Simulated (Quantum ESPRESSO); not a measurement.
# CuCl: infrared lines

Nantokite (CuCl) in the cubic space group F4̄3m, with a = 5.206 Å. Zone-centre modes computed with LDA in Quantum ESPRESSO, at the computed lattice constants. Each line is drawn with a width of 8 cm⁻¹, chosen for the plot; the lines are those of transverse modes, and the longitudinal ones of polar modes lie higher.

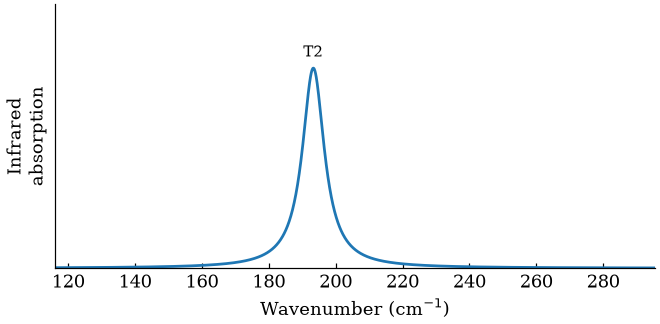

With two atoms in the primitive cell there are 3 optical modes. The two transverse ones lie at 193.3 cm⁻¹; the longitudinal one is lifted by its electric field.

Measured cost of this study's runs, whether or not they are used above (LDA, CuCl, 2 atoms, k-mesh 10×10×10, cutoff 45 Ry), on shared hosts:

| program | run | hardware | wall time |
| --- | --- | --- | --- |
| Quantum ESPRESSO's pw.x | SCF | 4 MPI ranks of Arm Neoverse V2 | 6.7 s |
| Quantum ESPRESSO's ph.x | phonons by linear response | 4 MPI ranks of Arm Neoverse V2 | 2.6 min |
| Quantum ESPRESSO's dynmat.x | zone-centre modes, IR and Raman | 1 thread of Arm Neoverse V2 | 0.47 s |

Each time is that of one step. Some steps read the files of earlier runs, which need not all be listed here.

[This study's Quantum ESPRESSO runs used version 7.5.]
